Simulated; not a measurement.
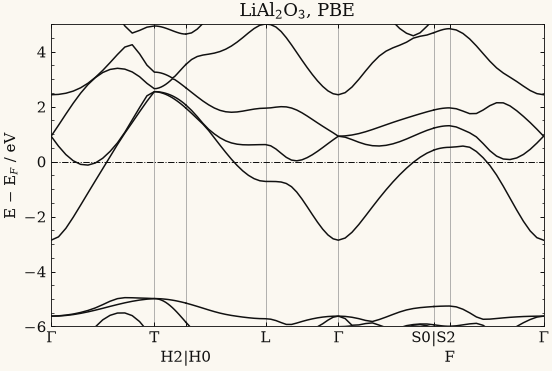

Band structure. Energies are counted from the Fermi level.

**What lattice type does the k path imply?**

A rhombohedral lattice: the path Γ–T–H2|H0–L–Γ–S0|S2–F–Γ runs through the special points of its Brillouin zone.

System: LiAl₂O₃, space group R32, 6 atoms in the cell.

```cif
data_structure
_symmetry_space_group_name_H-M 'P 1'
_symmetry_Int_Tables_number 1
_cell_length_a 3.8475
_cell_length_b 3.8475
_cell_length_c 3.8475
_cell_angle_alpha 78.577
_cell_angle_beta 78.577
_cell_angle_gamma 78.577
_cell_volume 53.97
loop_
_atom_site_label
_atom_site_type_symbol
_atom_site_fract_x
_atom_site_fract_y
_atom_site_fract_z
_atom_site_occupancy
Li1 Li 0.00000 0.00000 0.00000 1
Al1 Al 0.32466 0.32466 0.32466 1
Al2 Al 0.67534 0.67534 0.67534 1
O1 O 0.18173 0.81827 0.50000 1
O2 O 0.50000 0.18173 0.81827 1
O3 O 0.81827 0.50000 0.18173 1
```

Method: DFT PBE, scalar-relativistic, plane waves, PAW, no spin polarisation, 12×12×12 k mesh, 420 eV cutoff, Gaussian smearing of 0.1 eV.

**Metal, semiconductor or insulator?**

A metal: 2 bands cross the Fermi level along this path.

**Which levels at Γ lie nearest to the Fermi level?**

At Γ the nearest levels lie 2.86 eV below and 0.93 eV above the Fermi level.

The structure is an invented one, so it need not be a known or stable phase. The electron count is odd and the run has no spin polarisation, so a magnetic state may lie lower.

Run time: the PBE single point behind this (6 atoms in its input) took 3.8 min of wall time on one thread of Intel Xeon at 2.5 GHz (Skylake/Cascade Lake), with a peak memory of 0.6 GiB. Launch command: `dft run input.yaml --threads 1 --pin off --max-ram 2560MiB --backend cpu --events-out ev --progress --plain --runs-dir out`. The host was shared, so the time is rough. The program was a development build.
